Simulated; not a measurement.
# Formation energy of Mg_i in MgAl₂C₂

A Mg interstitial, placed in a void with 12 neighbours (Mg_i) in MgAl₂C₂ (P3̄m1), in a supercell of 90 atoms. The energies are r²SCAN results of an electronic-structure code, at geometries from PBEsol. Formation energies are given with chemical potentials of the pure elements. For Mg this is the Mg-rich limit, where the defect costs the least; other conditions shift all charge states alike. The solid line is the lowest formation energy, dotted lines continue each charge state, and the slope is the charge.

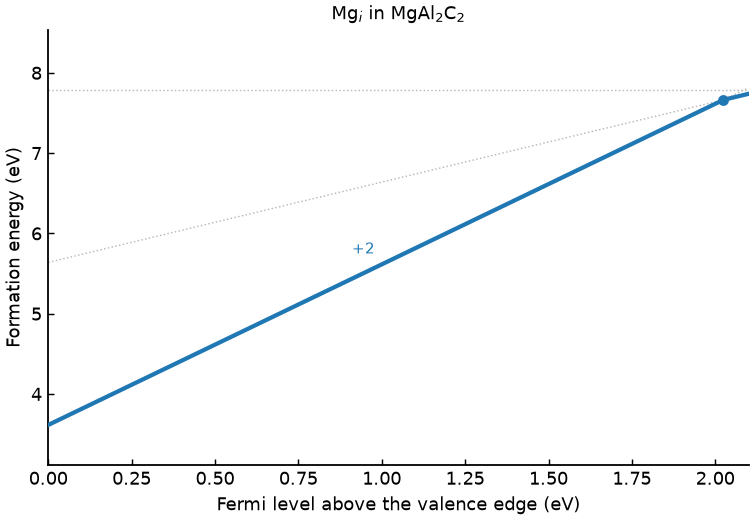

**Which charge state is the lowest with the Fermi level 1.7 eV above the valence edge, and what does the defect cost there?** +2, at 7.01 eV.

**Where is the level ε(+2/+1)?** 2.02 eV above the valence edge, which is 0.08 eV below the conduction edge.

**Does it act as a donor or an acceptor when the Fermi level is in the middle of the gap?** As a donor: it is positively charged.

Levels within about 0.2 eV of a band edge can't be told from shallow ones in a cell of 90 atoms. Charge states from +2 to −1 were run. In charge state −1 carriers would sit in a band of the host, so it is left out. Only this site was run; in some charge states another one may be lower. The corrections for finite cell size reach 0.76 eV. The gap is 2.10 eV in r²SCAN, as a rule still less than the measured one. Whether MgAl₂C₂ takes this structure at room conditions isn't tested here.

Unless a measurement is named, the values are calculated.

Measured cost of this study's runs, whether or not they are used above, all on 4 threads of Arm Neoverse V1, shared host:

| run | level | formula | atoms | charge | k-mesh | cutoff | wall time |
| --- | --- | --- | --- | --- | --- | --- | --- |
| SCF | r2SCAN, spin-polarised | Mg19Al36C36 | 91 | -1 | 2×2×2 | 500 eV | 7.6 min |
| SCF | r2SCAN | Mg19Al36C36 | 91 | 0 | 2×2×2 | 500 eV | 2.3 min |
| SCF | r2SCAN, spin-polarised | Mg19Al36C36 | 91 | +1 | 2×2×2 | 500 eV | 7.4 min |
| SCF | r2SCAN | Mg19Al36C36 | 91 | +2 | 2×2×2 | 500 eV | 2.3 min |
| SCF | r2SCAN, spin-polarised | Mg19Al36C36 | 91 | 0 | 2×2×2 | 500 eV | 7.1 min |
| SCF and bands | r2SCAN | MgAl2C2 | 5 | 0 | 6×6×4 | 500 eV | 16 s |
| place-levels (post-processing) | r2SCAN | Mg19Al36C36 | 91 | 0 | – | – | 0.39 s |

Each time is that of one step. Some steps read the files of earlier runs, which need not all be listed here.
